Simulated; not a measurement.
## Cost against accuracy in the optics of Ba2PF (model structure)

Settings are changed, step by step, from a base run on Ba2PF (model structure). The cell was made here by substitution or stacking, whether or not such a phase is known. It was built so: All N replaced by P in the R-3m structure of Ba2NF.

Main program and level: unnamed code; DFT, PBE, plane-wave PAW, default files, scalar-relativistic, independent-particle optical response without local fields.

## Step 1: The structure

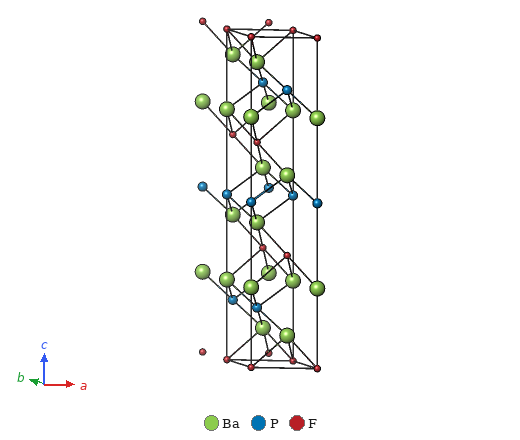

The cell as given, slightly off an axis (barium green, phosphorus blue, fluorine red). 1×2×1 cells are drawn. This picture shows the conventional cell, with its axes. Bonds to atoms that aren't drawn are left out. Some periodic images of atoms are drawn too.

## Step 2: Relaxation

Spectra hang on bond lengths, so the cell is first brought to its minimum.

This step: DFT, PBE, plane-wave PAW, default files, scalar-relativistic, relaxation.

input.yaml

```yaml
crystal:
  lattice:
    - [2.12757986, 1.2283588, 7.06268977]
    - [-2.12757986, 1.2283588, 7.06268977]
    - [0.0, -2.4567176, 7.06268977]
  atoms:
    - { symbol: Ba, position: [0.24235998, 0.24235998, 0.24235998] }
    - { symbol: Ba, position: [0.75764002, 0.75764002, 0.75764002] }
    - { symbol: P, position: [0.5, 0.5, 0.5] }
    - { symbol: F, position: [0.0, 0.0, 0.0] }
kpoints:
  mp_grid: { grid: [6, 6, 6] }
scf:
  occupations: { method: fermi_dirac, width: 0.05 }
hamiltonian:
  xc: pbe
  pseudopotentials: { kind: paw }
output:
  forces: true
  stress: true
relax:
  f_tol: 0.02
  max_steps: 50
  cell: {}
```

Command:

```
$ dft run input.yaml --threads 2 --pin off --max-ram 5120MiB --backend cpu --events-out ev --progress --plain --runs-dir out
```

Numbers of over 12 decimals in the logs are rounded to 6 here.

Log:

```text
[...]
cell:  # Å, volume = 119.7503 Å³
    - [2.254956, 1.301900, 6.798449]
    - [-2.254956, 1.301900, 6.798449]
    - [5.869250357801918e-18, -2.603799, 6.798449]
  atoms:
    - { symbol: Ba, position: [0.251883, 0.251883, 0.251883] }
    - { symbol: Ba, position: [0.748117, 0.748117, 0.748117] }
    - { symbol: P, position: [0.500000, 0.500000, 0.500000] }
    - { symbol: F, position: [0, 0, 0] }
[key lines of the parts left out:]
SCF converged after 8 iterations
Free energy (F): -13468.427574 eV
Fermi energy:    7.504079 eV
P = ⅓ Tr σ = 0.0271 GPa (0.271 kbar)
```

Run time: 24 s. Hardware: 2 threads of Intel Xeon Platinum 8488C (Sapphire Rapids), shared host; peak memory 0.48 GiB; 46 s of CPU time.

Step by step:

```csv
step,energy less that of the first step (eV),largest force component (eV/Å),pressure (GPa),volume (Å³)
1,0.0000,2.1764,8.12,110.75
2,-0.5315,0.2236,0.64,117.56
3,-0.5986,0.0871,0.12,119.91
4,-0.6014,0.0418,-0.04,119.84
5,-0.6024,0.0032,-0.05,119.42
6,-0.6026,0.0051,0.00,119.19
7*,-0.6178,0.0045,0.22,119.19
8,-0.6183,0.0009,0.02,119.75
9*,-0.6187,0.0011,0.03,119.75
```

Relaxation steps marked * repeat the geometry before them on a plane-wave basis chosen anew for their cell, so energy and pressure can jump there.

The run keeps the 12 symmetry operations that it works with, so distortions that break them were not tested.

| conventional cell, symmetrised | before | after | change |
| --- | --- | --- | --- |
| a (Å) | 4.255 | 4.510 | +6.0 % |
| b (Å) | 4.255 | 4.510 | +6.0 % |
| c (Å) | 21.188 | 20.395 | -3.7 % |
| volume (Å³/atom) | 27.69 | 29.94 | +8.1 % |

The atoms that moved most (Å, as changes of fractional coordinates times the final cell):

```
atom     dx     dy      dz  length
 Ba1  0.000  0.000   0.194   0.194
 Ba2  0.000  0.000  -0.194   0.194
```

The relaxed structure:

```xyz
4
Lattice="2.2550 1.3019 6.7984 -2.2550 1.3019 6.7984 0.0000 -2.6038 6.7984" Properties=species:S:1:pos:R:3 pbc="T T T"
Ba    0.0000    0.0000    5.1372
Ba    0.0000    0.0000   15.2581
P     0.0000    0.0000   10.1977
F     0.0000    0.0000    0.0000
```

The relaxation ends with a largest force component of 0.0011 eV/Å and a pressure of 0.03 GPa.

## Step 3: Spectrum

With the density converged, the vertical transitions are summed over the zone.

This step: DFT, PBE, plane-wave PAW, default files, scalar-relativistic, independent-particle optical response without local fields.

input.yaml

```yaml
crystal:
  lattice:
    - [2.2549562797, 1.3018996151, 6.7984489714]
    - [-2.2549562797, 1.3018996151, 6.7984489714]
    - [0.0, -2.6037992302, 6.7984489714]
  atoms:
    - { symbol: Ba, position: [0.2518833587, 0.2518833587, 0.2518833587] }
    - { symbol: Ba, position: [0.7481166413, 0.7481166413, 0.7481166413] }
    - { symbol: P, position: [0.5, 0.5, 0.5] }
    - { symbol: F, position: [0.0, 0.0, 0.0] }
kpoints:
  mp_grid: { grid: [6, 6, 6] }
scf:
  occupations: { method: fixed }
hamiltonian:
  xc: pbe
  pseudopotentials: { kind: paw }
output:
  optics:
    e_range: [0, 40]
    de: 0.05
    sigma: 0.2
    nscf_kmesh: { grid: [8, 8, 8] }
    bands: auto
```

Log:

```text
[...]
Crystal: 4 atoms, lattice volume = 119.750 Å³
Basis set: ecut = 420 eV, 2345 PW (Γ), FFT grids on a1−a3, a2−a3, a3
Bands: 20, of which v1, the nominal top of the filled ones, is band 16 counted from 1 (15 counted from 0)
[...]
k-points: 32 of 216
[...]
SCF 1 converged in 11 iterations: F = -13468.427653 eV  dr2 = 1.78e-12
[...]
SCF converged after 11 iterations
Free energy (F): -13468.427653 eV
[...]
Fermi energy:    6.868841 eV
[...]
(head of the table of spectra)
# eps_inf(xx yy zz) = 7.019934 7.019934 7.188775
# eps_inf_bands = all
# eps_inf_summed_bands(xx yy zz) = 6.999165 6.999165 7.167990
# eps_inf_completed(xx yy zz) = 7.019934 7.019934 7.188775
# k_sum = mesh_cells
# eps2_relative_error = 0.0012
# eps_inf_relative_error = 0.0037
# f_sum_n_eff(xx yy zz) = 26.903088 26.903088 26.932721 of n_electrons = 32.000000
# f_sum_n_eff_momentum_only(xx yy zz) = 24.825478 24.825478 24.778878
# n_bands = 81
# n_bands_set_by = photon_energy
# valid_up_to_ev = 26.906854
# evaluated_top_ev = 57.900000
# all_electron_strengths = true
# band_completion = completed
# lanczos_steps = 10
# wanted_up_to_ev = 25.500000
# change_inside_cells = 0.0004 (estimated)
```

It took 1.9 min on 2 threads; peak memory 1.9 GiB; 3.6 min of CPU time.

This step gave:

```
electronic dielectric constant ε∞, mean over x, y and z (by symmetry where fewer were run)                                                          : 7.076
absorption onset, first axis (α over 10⁴ cm⁻¹, or the direct gap if that lies higher)                                                               : 1.181 eV
main peak of Im epsilon, first axis                                                                                                                 : 5.082 eV
centre of weight of the strongest loss peak in the window                                                                                           : 22.90 eV
photocurrent from vertical transitions in a film 500 nm thick on a perfect mirror (two passes), AM1.5G, no front reflection, all carriers collected : 40.67 mA/cm²
least direct gap on the mesh                                                                                                                        : 1.181 eV
bands summed                                                                                                                                        : 81
spectra valid up to                                                                                                                                 : 26.91 eV
program's estimate of the k-sum error in Im epsilon                                                                                                 : 0.12 %
electrons in the f-sum                                                                                                                              : 26.90
```

The Im ε has structure finer than the step of the table below, so its rows give means over 2 eV, whole bins alone (the curve runs from 0 to 26.1 eV). Peaks (eV: height): E ∥ x or y 2.5: 4.85, 5.1: 5.83, 16.6: 2.62; E ∥ z 3.3: 11.1, 4.7: 6.08, 6.5: 5.02, 15.6: 2.96.

Im ε against photon energy; means over each step:

```
photon energy (eV)  E ∥ x or y  E ∥ z
                 2        3.42   3.72
                 4        5.18   6.78
                 6        5.10   3.81
                 8        1.85   1.64
                10       0.995  0.996
                12       0.822  0.835
                14        1.25   1.42
                16        2.06   2.33
                18        2.04   1.73
                20        1.22   1.13
                22       0.427  0.532
                24       0.291  0.326
```

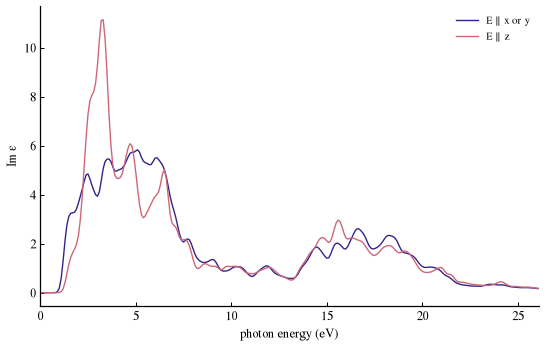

Im ε against photon energy.

## Step 4: Norm-conserving files

Norm-conserving potentials need a higher cutoff and treat the core region otherwise than PAW, so they check the potentials.

This step: DFT, PBE, plane waves, norm-conserving files, scalar-relativistic, independent-particle optical response without local fields.

Changes to input.yaml since step 3:

```diff
@@ -16,3 +16,3 @@
   xc: pbe
-  pseudopotentials: { kind: paw }
+  pseudopotentials: { kind: nc }
 output:
```

Log:

```text
[...]
Crystal: 4 atoms, lattice volume = 119.750 Å³
Basis set: ecut = 1320 eV, 13061 PW (Γ), FFT grids on a1−a3, a2−a3, a3
Bands: 20, of which v1, the nominal top of the filled ones, is band 16 counted from 1 (15 counted from 0)
[...]
k-points: 32 of 216
[...]
SCF 1 converged in 13 iterations: F = -2400.394256 eV  dr2 = 1.73e-8
[...]
SCF converged after 13 iterations
Free energy (F): -2400.394256 eV
[...]
Fermi energy:    6.915972 eV
[...]
(head of the table of spectra)
# eps_inf(xx yy zz) = 7.033359 7.033359 7.208346
# eps_inf_bands = all
# eps_inf_summed_bands(xx yy zz) = 7.013548 7.013548 7.188484
# eps_inf_completed(xx yy zz) = 7.033359 7.033359 7.208346
# k_sum = mesh_cells
# eps2_relative_error = 0.0011
# eps_inf_relative_error = 0.0037
# f_sum_n_eff(xx yy zz) = 27.414239 27.414239 27.449692 of n_electrons = 32.000000
# f_sum_n_eff_momentum_only(xx yy zz) = 25.971279 25.971279 25.933240
# n_bands = 81
# n_bands_set_by = photon_energy
# valid_up_to_ev = 26.923035
# evaluated_top_ev = 57.950000
# band_completion = completed
# lanczos_steps = 18
# wanted_up_to_ev = 25.800000
# change_inside_cells = 0.0004 (estimated)
```

Elapsed: 6.6 min, on 2 threads; peak memory 3.1 GiB; 12 min of CPU time.

Numbers from this step:

```
electronic dielectric constant ε∞, mean over x, y and z (by symmetry where fewer were run)                                                          : 7.092
absorption onset, first axis (α over 10⁴ cm⁻¹, or the direct gap if that lies higher)                                                               : 1.182 eV
main peak of Im epsilon, first axis                                                                                                                 : 5.084 eV
centre of weight of the strongest loss peak in the window                                                                                           : 23.03 eV
photocurrent from vertical transitions in a film 500 nm thick on a perfect mirror (two passes), AM1.5G, no front reflection, all carriers collected : 40.61 mA/cm²
least direct gap on the mesh                                                                                                                        : 1.182 eV
spectra valid up to                                                                                                                                 : 26.92 eV
program's estimate of the k-sum error in Im epsilon                                                                                                 : 0.11 %
electrons in the f-sum                                                                                                                              : 27.41
```

The Im ε, E ∥ x or y has structure finer than the step of the table below, so its rows give means over 1 eV, whole bins alone (the curve runs from 0 to 26.1 eV). Peaks (eV: height): base run 2.5: 4.85, 5.1: 5.83, 16.6: 2.62; norm-conserving files 2.5: 4.83, 5.1: 5.85, 16.6: 2.69.

The runs together, line E ∥ x or y. Im ε, E ∥ x or y against photon energy; means over each step:

| photon energy (eV) | base run | norm-conserving files |
| --- | --- | --- |
| 1 | 0.856 | 0.849 |
| 2 | 3.83 | 3.83 |
| 3 | 4.55 | 4.53 |
| 4 | 5.16 | 5.16 |
| 5 | 5.62 | 5.63 |
| 6 | 5.32 | 5.35 |
| 7 | 3.38 | 3.42 |
| 8 | 1.76 | 1.77 |
| 9 | 1.22 | 1.19 |
| 10 | 0.974 | 0.965 |
| 11 | 0.815 | 0.819 |
| 12 | 0.943 | 0.952 |
| 13 | 0.632 | 0.630 |
| 14 | 1.37 | 1.39 |
| 15 | 1.66 | 1.70 |
| 16 | 2.03 | 2.07 |
| 17 | 2.23 | 2.30 |
| 18 | 2.12 | 2.19 |
| 19 | 1.78 | 1.85 |
| 20 | 1.16 | 1.21 |
| 21 | 0.842 | 0.872 |
| 22 | 0.369 | 0.372 |
| 23 | 0.282 | 0.287 |
| 24 | 0.318 | 0.329 |
| 25 | 0.220 | 0.227 |

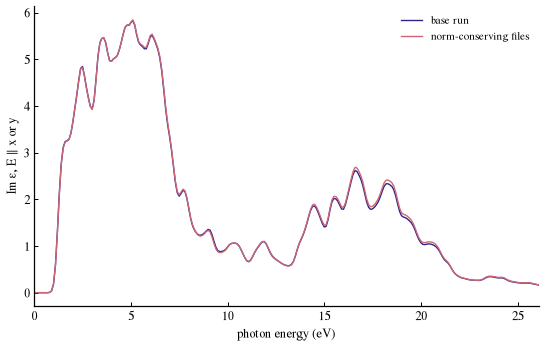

Im ε, E ∥ x or y, plotted against photon energy.

ε∞ goes from 7.08 to 7.09, the least direct gap stays at 1.18 eV, the onset stays at 1.18 eV and the main peak stays at 5.08 eV, at 3.5 times the base run's time.

## Step 5: One more variant

In this try the input is made faulty on purpose, to show what that does.

This step: DFT, PBE, plane-wave PAW, default files, scalar-relativistic, independent-particle optical response without local fields.

Changes to input.yaml since step 4:

```diff
@@ -14,5 +14,6 @@
   occupations: { method: fixed }
+  max_iter: 60
 hamiltonian:
   xc: pbe
-  pseudopotentials: { kind: nc }
+  pseudopotentials: { kind: paw }
 output:
@@ -21,3 +22,3 @@
     de: 0.05
-    sigma: 0.2
+    sigma: "0.1 nm"
     nscf_kmesh: { grid: [8, 8, 8] }
```

Log:

```text
Error: YAML parse error: error: line 23 column 12: expected [energy], got [length] (`nm`)
  --> <input>:23:12
   |
21 |     e_range: [0, 40]
22 |     de: 0.05
23 |     sigma: "0.1 nm"
   |            ^ expected [energy], got [length] (`nm`)
24 |     nscf_kmesh: { grid: [8, 8, 8] }
25 |     bands: auto
   |
```

Wall time 0.04 s (2 threads); peak memory 0.031 GiB.

The run ended with an error.

The program's message: “Error: YAML parse error: error: line 23 column 12: expected [energy], got [length] (`nm`)”

The change that led to it: output.optics.sigma = "0.1 nm".

The cure is to go back to the base run's input.

## Step 6: Functional revpbe

Against step 3, at the same geometry, the functional changes.

This step: DFT, revPBE, plane-wave PAW, default files, scalar-relativistic, independent-particle optical response without local fields.

Changes to input.yaml since step 5:

```diff
@@ -14,5 +14,4 @@
   occupations: { method: fixed }
-  max_iter: 60
 hamiltonian:
-  xc: pbe
+  xc: revpbe
   pseudopotentials: { kind: paw }
@@ -22,3 +21,3 @@
     de: 0.05
-    sigma: "0.1 nm"
+    sigma: 0.2
     nscf_kmesh: { grid: [8, 8, 8] }
```

Total energies of two functionals don't compare.

Log:

```text
[...]
Crystal: 4 atoms, lattice volume = 119.750 Å³
Basis set: ecut = 420 eV, 2345 PW (Γ), FFT grids on a1−a3, a2−a3, a3
Bands: 20, of which v1, the nominal top of the filled ones, is band 16 counted from 1 (15 counted from 0)
[...]
k-points: 32 of 216
[...]
SCF 1 converged in 11 iterations: F = -13485.986891 eV  dr2 = 2.37e-12
[...]
SCF converged after 11 iterations
Free energy (F): -13485.986891 eV
[...]
Fermi energy:    6.970451 eV
[...]
(head of the table of spectra)
# eps_inf(xx yy zz) = 6.719285 6.719285 6.836711
# eps_inf_bands = all
# eps_inf_summed_bands(xx yy zz) = 6.698479 6.698479 6.815900
# eps_inf_completed(xx yy zz) = 6.719285 6.719285 6.836711
# k_sum = mesh_cells
# eps2_relative_error = 0.0012
# eps_inf_relative_error = 0.0037
# f_sum_n_eff(xx yy zz) = 26.908254 26.908254 26.939234 of n_electrons = 32.000000
# f_sum_n_eff_momentum_only(xx yy zz) = 24.811727 24.811727 24.765311
# n_bands = 81
# n_bands_set_by = photon_energy
# valid_up_to_ev = 27.041210
# evaluated_top_ev = 58.000000
# all_electron_strengths = true
# band_completion = completed
# lanczos_steps = 10
# wanted_up_to_ev = 25.750000
# change_inside_cells = 0.0004 (estimated)
```

The job ended after 1.9 min (2 threads; peak memory 1.9 GiB; 3.7 min of CPU time).

Read-outs, printed or worked out from the files:

| Property | Result |
| --- | --- |
| electronic dielectric constant ε∞, mean over x, y and z (by symmetry where fewer were run) | 6.758 |
| absorption onset, first axis (α over 10⁴ cm⁻¹, or the direct gap if that lies higher) | 1.265 eV |
| main peak of Im epsilon, first axis | 5.186 eV |
| centre of weight of the strongest loss peak in the window | 22.99 eV |
| photocurrent from vertical transitions in a film 500 nm thick on a perfect mirror (two passes), AM1.5G, no front reflection, all carriers collected | 36.77 mA/cm² |
| least direct gap on the mesh | 1.265 eV |
| spectra valid up to | 27.04 eV |
| program's estimate of the k-sum error in Im epsilon | 0.12 % |
| electrons in the f-sum | 26.91 |

The Im ε, E ∥ x or y has structure finer than the step of the table below, so its rows give means over 2 eV, whole bins alone (the curve runs from 0 to 26.1 eV). Peaks (eV: height): base run 2.5: 4.85, 5.1: 5.83, 16.6: 2.62; functional revpbe 2.6: 4.63, 5.2: 5.90, 16.7: 2.67.

The runs together, line E ∥ x or y. The Im ε, E ∥ x or y by photon energy; means over each step:

```
photon energy (eV)  base run  functional revpbe
                 2      3.42               3.08
                 4      5.18               5.09
                 6      5.10               5.12
                 8      1.85               1.87
                10     0.995              0.995
                12     0.822              0.825
                14      1.25               1.17
                16      2.06               2.02
                18      2.04               2.11
                20      1.22               1.24
                22     0.427              0.445
                24     0.291              0.298
```

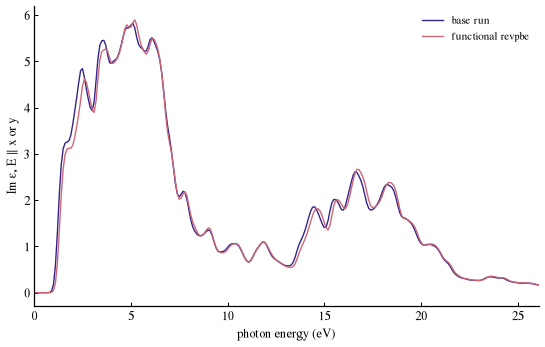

Im ε, E ∥ x or y against photon energy.

ε∞ goes from 7.08 to 6.76, the least direct gap goes from 1.18 to 1.26 eV, the onset goes from 1.18 to 1.26 eV and the main peak goes from 5.08 to 5.19 eV, at about the same cost.

[end of part 1 of 2]

[Logs are printed without paths, hosts, clocks, repeated set-up lines and the standing remarks that a program may print on its own settings, such as how far it seeks lower states.]

[Hosts, paths, dates, database ids (printed as entryN), source tags and the programs' standing remarks are cut or masked in the printed files.]
